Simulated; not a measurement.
# SiC (F-43m): the host for defect calculations, part 2 of 2

Before any defect goes in: SiC (F-43m) at rest, and how it screens a charge.

Plane-wave PAW DFT, PBEsol; relaxation of the host's cell and atoms; PAW set soft_1 (the session's first sound run).

So far, mean electronic dielectric tensor: step 3 (dielectric tensors of the host) 7.06.

### Step 5. Defect free supercell at the zone centre

Level of this step: plane-wave PAW DFT, PBEsol; single point of the defect-free host, a test of the k-point sampling; PAW set soft_1.

System of this step: SiC (F-43m). The cell holds 128 atoms: 64 Si and 64 C. Its edges and angles: a = 12.323 Å, b = 12.323 Å, c = 12.323 Å, α = 60.0°, β = 60.0°, γ = 60.0°.

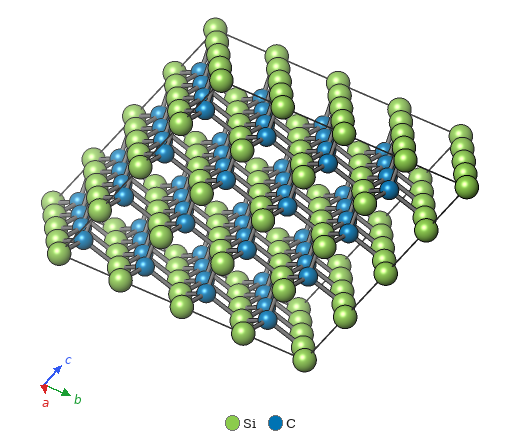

The cell of this step (silicon green, carbon blue). Bonds to atoms that aren't drawn are left out. Some periodic images of atoms are drawn too.

The input, pristine.sampling_gamma/input.yaml:

```yaml
crystal:
  lattice:
    - [0.0, 8.7138227865, 8.7138227865]
    - [8.7138227865, 0.0, 8.7138227865]
    - [8.7138227865, 8.7138227865, 0.0]
  atoms:
    - { symbol: Si, position: [0.0, 0.0, 0.0] }
    - { symbol: C, position: [0.0625, 0.0625, 0.0625] }
    - { symbol: Si, position: [0.0, 0.0, 0.25] }
    - { symbol: C, position: [0.0625, 0.0625, 0.3125] }
    - { symbol: Si, position: [0.0, 0.0, 0.5] }
    - { symbol: C, position: [0.0625, 0.0625, 0.5625] }
    - { symbol: Si, position: [0.0, 0.0, 0.75] }
    - { symbol: C, position: [0.0625, 0.0625, 0.8125] }
    - { symbol: Si, position: [0.0, 0.25, 0.0] }
    - { symbol: C, position: [0.0625, 0.3125, 0.0625] }
    - { symbol: Si, position: [0.0, 0.25, 0.25] }
    - { symbol: C, position: [0.0625, 0.3125, 0.3125] }
    - { symbol: Si, position: [0.0, 0.25, 0.5] }
    - { symbol: C, position: [0.0625, 0.3125, 0.5625] }
    - { symbol: Si, position: [0.0, 0.25, 0.75] }
    - { symbol: C, position: [0.0625, 0.3125, 0.8125] }
    - { symbol: Si, position: [0.0, 0.5, 0.0] }
    - { symbol: C, position: [0.0625, 0.5625, 0.0625] }
    - { symbol: Si, position: [0.0, 0.5, 0.25] }
    - { symbol: C, position: [0.0625, 0.5625, 0.3125] }
    - { symbol: Si, position: [0.0, 0.5, 0.5] }
    - { symbol: C, position: [0.0625, 0.5625, 0.5625] }
    - { symbol: Si, position: [0.0, 0.5, 0.75] }
    - { symbol: C, position: [0.0625, 0.5625, 0.8125] }
    - { symbol: Si, position: [0.0, 0.75, 0.0] }
    - { symbol: C, position: [0.0625, 0.8125, 0.0625] }
    - { symbol: Si, position: [0.0, 0.75, 0.25] }
    - { symbol: C, position: [0.0625, 0.8125, 0.3125] }
    - { symbol: Si, position: [0.0, 0.75, 0.5] }
    - { symbol: C, position: [0.0625, 0.8125, 0.5625] }
[... 92 atom lines left out ...]
    - { symbol: Si, position: [0.75, 0.75, 0.25] }
    - { symbol: C, position: [0.8125, 0.8125, 0.3125] }
    - { symbol: Si, position: [0.75, 0.75, 0.5] }
    - { symbol: C, position: [0.8125, 0.8125, 0.5625] }
    - { symbol: Si, position: [0.75, 0.75, 0.75] }
    - { symbol: C, position: [0.8125, 0.8125, 0.8125] }
basis:
  ecutwfc: 420
  xc_grid: 2
hamiltonian:
  xc: pbesol
  pseudopotentials: { kind: paw, paw: { folder: soft_1 }, xc_functional: pbe }
kpoints:
  mp_grid: { grid: [1, 1, 1] }
scf:
  occupations: { method: fermi_dirac, width: 0.01 }
  max_iter: 100
  lower_state_search: "off"
checkpoint:
  write: "../pristine.sampling_gamma.run"
  compress: false
  write_wavefunctions: false
  write_every: 100000
```

Run with:

```sh
$ dft run input.yaml --threads 32 --pin off --max-ram 84787MiB --backend cuda --events-out ev --progress --plain --runs-dir out --max-vram 78GiB
```

Numbers of over 12 decimals in the logs are rounded to 6 here.

The log of the run:

```text
[...]
device memory: the entry about to start is reckoned to put 4.4 GiB on a device that reports 173.4 GiB free (of which the cap on the GPU budget leaves the run 78.0 GiB)
GPU FFT provider: cuFFT
GPU libraries: cuBLAS 13.8.1, cuFFT 12.4.0, cuSOLVER 12.3.2
GPU matrix products: emulated (plane waves: as basis.precision tells), large ones in fixed point in workspaces of 1.00 GiB
Crystal: 128 atoms, lattice volume = 1323.293 Å³
Basis set: ecut = 420 eV, 25893 PW (Γ), exchange–correlation on 180×180×180 points (8 copies of the dense FFT grid, shifted against one another)
Bands: 384, of which v1, the nominal top of the filled ones, is band 256 counted from 1 (255 counted from 0)
Symmetry: 1536 space group operations
[...]
k-points: 1
[...]
GPU buffer pool allocated for 729000 grid points (all kernels)
GPU transforms: local potential and band sums: pruned to the plane-wave sphere, on 81×81×81
[...]
SCF iter   1: F=—  HF=-55684.967813 eV  |Δ(HF+E_count)|=         —  Δρ=1.35e-1  dr2=2.97e2  Hψ=1657
[...]
SCF iter   5: F=—  HF=-55589.017470 eV  |Δ(HF+E_count)|=   9.72e-3  Δρ=2.69e-4  dr2=8.45e-4  Hψ=520
automatic band count: iteration 5 solves 297 bands in place of 384: the levels show a gap, and the empty bands left out lie too high to hold charge; the band table lists the bands solved (type scf.n_extra_bands for more)
SCF iter   6: F=—  HF=-55589.017124 eV  |Δ(HF+E_count)|=   3.46e-4  Δρ=3.70e-5  dr2=1.29e-5  Hψ=513
[...]
SCF iter   8: F=-55589.017339 eV  HF=-55589.017339 eV  |Δ(HF+E_count)|=   2.20e-8  Δρ=1.55e-7  dr2=1.56e-10  Hψ=817
SCF 1 converged in 8 iterations: F = -55589.017339 eV  dr2 = 1.56e-10
[...]
SCF converged after 8 iterations
Free energy (F): -55589.017339 eV
[...]
Internal energy: -55589.017339 eV  (E = F + TS)
E sigma→0 (E₀):  -55589.017339 eV
Fermi energy:    10.084895 eV
[...]
```

Run time: 1.4 s. Hardware: 1 × NVIDIA GB200 with 32 threads of Arm Neoverse V2, shared host; peak memory 0.97 GiB.

### Step 6. Defect free supercell at the quarter point

The supercell is run at one point off the zone centre, to see how far that sampling misses the dense mesh.

pristine.sampling_quarter/input.yaml, as its differences from pristine.sampling_gamma/input.yaml of step 5:

```diff
@@ -50,3 +50,3 @@
 kpoints:
-  mp_grid: { grid: [1, 1, 1] }
+  mp_grid: { grid: [1, 1, 1], shift: [0.25, 0.25, 0.25] }
 scf:
@@ -56,3 +56,3 @@
 checkpoint:
-  write: "../pristine.sampling_gamma.run"
+  write: "../pristine.sampling_quarter.run"
   compress: false
```

The log of the run:

```text
[...]
GPU FFT provider: cuFFT
GPU libraries: cuBLAS 13.8.1, cuFFT 12.4.0, cuSOLVER 12.3.2
[...]
Crystal: 128 atoms, lattice volume = 1323.293 Å³
Basis set: ecut = 420 eV, 25893 PW (Γ), exchange–correlation on 180×180×180 points (8 copies of the dense FFT grid, shifted against one another)
Bands: 384, of which v1, the nominal top of the filled ones, is band 256 counted from 1 (255 counted from 0)
Symmetry: 384 space group operations
k-points: 1
[...]
GPU buffer pool allocated for 729000 grid points (all kernels)
[...]
SCF iter   1: F=—  HF=-55686.978290 eV  |Δ(HF+E_count)|=         —  Δρ=1.34e-1  dr2=2.93e2  Hψ=1765
[...]
SCF iter   8: F=-55593.288002 eV  HF=-55593.288002 eV  |Δ(HF+E_count)|=   5.03e-8  Δρ=1.45e-7  dr2=2.33e-10  Hψ=765
SCF 1 converged in 8 iterations: F = -55593.288002 eV  dr2 = 2.33e-10
[...]
SCF converged after 8 iterations
Free energy (F): -55593.288002 eV
[...]
Internal energy: -55593.288002 eV  (E = F + TS)
E sigma→0 (E₀):  -55593.288002 eV
Fermi energy:    10.183468 eV
[...]
```

It took 1.8 s on 1 × NVIDIA GB200 with 32 threads; peak memory 1.3 GiB.

### Step 7. What came out

| Quantity | Value |
| --- | --- |
| primitive cell vectors, lengths | 3.081, 3.081, 3.081 Å |
| electronic dielectric constant | 7.06 |
| static dielectric constant | 10.44 |
| gap on the k-mesh of the response run (PBEsol) | 1.39 eV |
| energy an atom at the zone centre alone less that on the dense mesh | 0.065 eV |
| energy an atom at one point at (¼, ¼, ¼) less that on the dense mesh | 0.032 eV |

**Reading.** The k-mesh can miss the band edges, so this gap is an upper bound at this level. All at zero temperature.

[Logs are printed without paths, hosts, clocks, repeated set-up lines and the standing remarks that a program may print on its own settings, such as how far it seeks lower states.]

[Hosts, paths, dates, database ids (printed as entryN), source tags and the programs' standing remarks are cut or masked in the printed files.]

[Runs of the host that timed out are not shown.]

[For some hosts the program warned that the k-mesh of the response run may be too coarse for force constants and the static dielectric constant; such warnings are not always shown.]

[The program warned that the k-mesh of a response run behind this text may be too coarse: force constants, and the static dielectric constant and all else formed from them, are not shown converged.]
